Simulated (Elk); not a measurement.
# CuI (Marshite): second-harmonic generation and kin

Wanted: χ(2) of CuI (Marshite) below and across the gap. The cell comes from an older database entry, whose edges can differ from later determinations, mostly by under a per cent.

Method: DFT, PBE, all-electron APW+lo, Dirac cores, scalar-relativistic bands, independent-particle optical response without local fields, in Elk 11.2.3 (patched build).

The database entry behind the starting cell differs from later determinations by our own check (about 0.15 % long (mineral sample)), so it need not match the best structure at ambient conditions.

## Step 1: Starting point

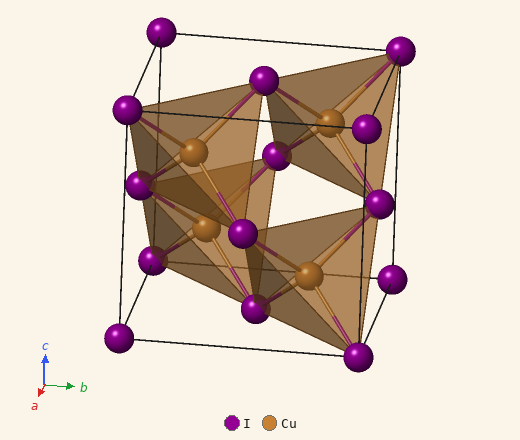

The starting structure, seen slightly off an axis (iodine purple, copper orange). This picture shows the conventional cell, with its axes. Bonds to atoms that aren't drawn are left out. Some periodic images of atoms are drawn too.

## Step 2: Ground state

First the ground state: is it a metal or has it a gap?

This step: DFT, PBE, all-electron APW+lo, Dirac cores, scalar-relativistic bands, ground state (Elk 11.2.3 (patched build)).

Contents of elk.in:

```
tasks
  0
  120

xctype
  20

nempty
  14

lorbcnd
  .true.

rgkmax
  7.0

swidth
  0.0018375

maxscl
  100

epsengy
  1e-05

sppath
  './'

avec
  0.000000000000 5.728704746803 5.728704746803
  5.728704746803 0.000000000000 5.728704746803
  5.728704746803 5.728704746803 0.000000000000

atoms
  2
  'I.in'
  1
  0.000000000000 0.000000000000 0.000000000000   0.000 0.000 0.000
  'Cu.in'
  1
  0.750000000000 0.750000000000 0.750000000000   0.000 0.000 0.000

ngridk
  10 10 10
```

The run is started by

```console
> OMP_NUM_THREADS=4 elk
```

Numbers of over 12 decimals in the logs are rounded to 6 here.

Output:

```text
┌─────────────────────────┐
│ Elk code version 11.2.3 │
└─────────────────────────┘

All units are atomic (Hartree, Bohr, etc.)

┌─────────────────────────────────────────────────┐
│ Ground-state run starting from atomic densities │
└─────────────────────────────────────────────────┘

Lattice vectors :
   0.000000000       5.728704747       5.728704747
   5.728704747       0.000000000       5.728704747
   5.728704747       5.728704747       0.000000000

Reciprocal lattice vectors :
 -0.5483949326      0.5483949326      0.5483949326
[...]
species : 1 (I)
   atom 1                    :    50.83838326     (  0.2629874248E-03)
  species : 2 (Cu)
   atom 1                    :    28.06037819     (  0.2061689207E-03)
 total in muffin-tins        :    78.89876144
 total calculated charge     :    81.99935248
 total charge                :    82.00000000
 error                       :   0.6475183088E-03

┌──────────────────────────────┐
│ Self-consistent loop stopped │
└──────────────────────────────┘

Warning : core states of species 1 leak from the muffin-tin :   0.2629874248E-03

Warning : core states of species 2 leak from the muffin-tin :   0.2061689207E-03

Wrote STATE.OUT
[key lines of the parts left out:]
total energy                :     -8774.0955163592
```

It took 19 s on 4 threads of Arm Neoverse V2, shared host; peak memory 0.13 GiB; 67 s of CPU time.

Read-outs, printed or worked out from the files:

```
total energy           : -8774 Ha
Fermi energy           : 4.595 eV
DOS at the Fermi level : 4.22e-6 states/eV/cell
gap on the k-mesh      : 1.097 eV
direct gap on the mesh : 1.097 eV
```

There is a gap, 1.10 eV on this mesh (points off the mesh can give less).

## Step 3: Independent particles

The spectrum is a sum over vertical transitions between filled and empty bands at the fixed density, so many empty bands are needed.

This step: DFT, PBE, all-electron APW+lo, Dirac cores, scalar-relativistic bands, independent-particle optical response without local fields (Elk 11.2.3 (patched build)).

Changes to elk.in since step 2:

```diff
@@ -1,4 +1,6 @@
 tasks
-  0
-  120
+  121
+
+optcomp
+  1 1
 
@@ -17,9 +19,7 @@
 swidth
-  0.0018375
+  0.0073499
 
-maxscl
-  100
-
-epsengy
-  1e-05
+wplot
+  400 100 0
+  0.0 0.80849
```

The run is started by

```console
> OMP_NUM_THREADS=4 elk
```

Output:

```text
┌─────────────────────────────────┐
│ Elk code version 11.2.3 started │
└─────────────────────────────────┘

Info(readinput): the functional depends on the density's gradient
 muffin-tin radial points multiplied by    2.00000
 (not where nrmtscf is given)

┌────────────────────┐
│ Current task : 121 │
└────────────────────┘
Info(checkmt): changed muffin-tin radius of species 1 (I) from   2.6000 to   2.5538
Info(checkmt): changed muffin-tin radius of species 2 (Cu) from   2.4000 to   2.3574

Info(dielectric):
 dielectric tensor written to EPSILON_ij.OUT
 optical conductivity written to SIGMA_ij.OUT
 for components
  i = 1, j = 1

┌──────────────────┐
│ Elk code stopped │
└──────────────────┘
```

It took 1.8 s on 4 threads; peak memory 0.04 GiB.

Numbers from this step:

| Item | Value |
| --- | --- |
| electronic dielectric constant ε∞, mean over x, y and z (by symmetry where fewer were run) | 6.828 |

The Im ε, E ∥ x has structure finer than the step of the table below, so its rows give means over 1 eV, whole bins alone (the curve runs from 0 to 21.9 eV). Peaks (eV: height): 4.6: 7.25, 6.8: 9.43.

Sum at mesh points, not converged in k; values under the direct gap are tails of Lorentzian lines. Im ε, E ∥ x against photon energy; means over each step:

```csv
photon energy (eV),"Im ε, E ∥ x"
1,0.479
2,1.51
3,3.40
4,5.15
5,5.74
6,7.56
7,8.08
8,3.91
9,3.83
10,2.47
11,1.43
12,1.24
13,1.03
14,0.875
15,0.801
16,0.658
17,0.598
18,0.502
19,0.407
20,0.369
21,0.309
```

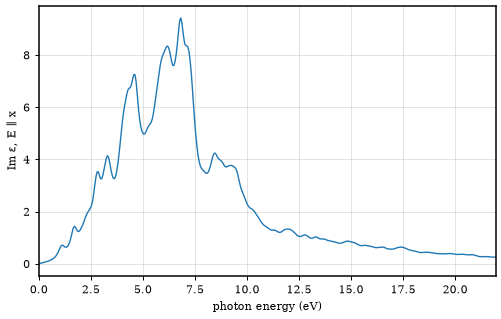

Im ε, E ∥ x, plotted against photon energy.

## Step 4: Second-harmonic generation

χ(2) couples two photons to one and vanishes in a crystal with a centre of inversion.

This step: DFT, PBE, all-electron APW+lo, Dirac cores, scalar-relativistic bands, independent-particle second-harmonic generation (Elk 11.2.3 (patched build)).

Changes to elk.in since step 3:

```diff
@@ -1,6 +1,6 @@
 tasks
-  121
+  125
 
 optcomp
-  1 1
+  1 2 3
 
@@ -19,7 +19,7 @@
 swidth
-  0.0073499
+  0.0018375
 
 wplot
-  400 100 0
-  0.0 0.80849
+  240 100 0
+  0.0 0.2205
```

The run is started by

```console
> OMP_NUM_THREADS=4 elk
```

Output:

```text
┌─────────────────────────────────┐
│ Elk code version 11.2.3 started │
└─────────────────────────────────┘

Info(readinput): the functional depends on the density's gradient
 muffin-tin radial points multiplied by    2.00000
 (not where nrmtscf is given)

┌────────────────────┐
│ Current task : 125 │
└────────────────────┘
Info(checkmt): changed muffin-tin radius of species 1 (I) from   2.6000 to   2.5538
Info(checkmt): changed muffin-tin radius of species 2 (Cu) from   2.4000 to   2.3574

Info(nonlinopt):
 Following the convention in Phys. Rev. B 48, 11705 (1993) and
 Phys. Rev. B 53, 10751 (1996), the second-order response
 functions χ_II(-2ω;ω,ω), η_II(-2ω;ω,ω) and i/2ω σ_II(-2ω;ω,ω)
 were written to the files CHI_II_2WWW_abc.OUT,
 ETA_II_2WWW_abc.OUT and SIGMA_II_2WWW_abc.OUT, respectively

 The total second-order response function χ(-2ω;ω,ω) was
 written to the file CHI_2WWW_abc.OUT

 This was done for Cartesian components :
  a = 1, b = 2, c = 3

┌──────────────────┐
│ Elk code stopped │
└──────────────────┘
```

Wall time 1.9 s (4 threads); peak memory 0.04 GiB; 7.8 s of CPU time.

This step gave:

```
largest chi(2) component at low energy : 8.532 pm/V
largest chi(2) at a resonance          : 450.4 pm/V
```

Sum at mesh points, not converged in k. Table of |χ(2)(−2ω;ω,ω)|, xyz by pump photon energy:

```csv
pump photon energy (eV),"|χ(2)(−2ω;ω,ω)|, xyz (pm/V)"
0.5,9.68
1.0,39.8
1.5,57.2
2.0,169
2.5,323
3.0,204
3.5,205
4.0,112
4.5,42.9
5.0,37.7
5.5,18.5
```

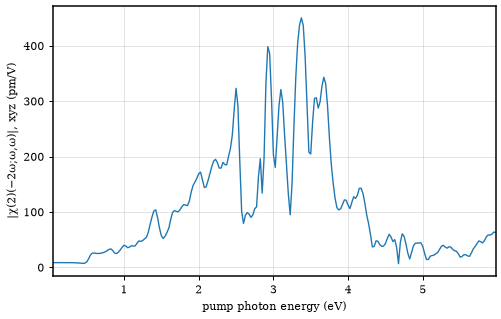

|χ(2)(−2ω;ω,ω)|, xyz, plotted against pump photon energy.

## Step 5: Outcome

```json
{
 "electronic dielectric constant ε∞, mean over x, y and z (by symmetry where fewer were run) (independent particles)": "6.83",
 "largest chi(2) component at low energy (second-harmonic generation, xyz)": "8.53 pm/V"
}
```

**Reading.** The largest component at low energy is 8.53 pm/V; the highest resonance of the components run reaches 450 pm/V on the program's fine grid, a height that hangs on mesh and broadening. Excitons and phonon-assisted transitions are missing, and so are local fields; PBE gaps are as a rule too small, which pulls the onset down and ε∞ up. Spin-orbit coupling is left out although heavy atoms are present. In the base run the sum runs over mesh points 0.18 Å⁻¹ apart with no interpolation, so peaks are partly noise of the mesh; over so small a direct gap single mesh points weigh heavily, so ε∞, n and their changes from run to run can be far off. These are independent-particle sums without local fields or excitons, and a gap that is too small makes χ(2) too large.

[Machine, clock and banner lines and Python warnings are left out of the logs.]

[Logs are printed without paths, hosts, clocks, repeated set-up lines and the standing remarks that a program may print on its own settings, such as how far it seeks lower states.]

[Hosts, paths, dates, database ids (printed as entryN), source tags and the programs' standing remarks are cut or masked in the printed files.]
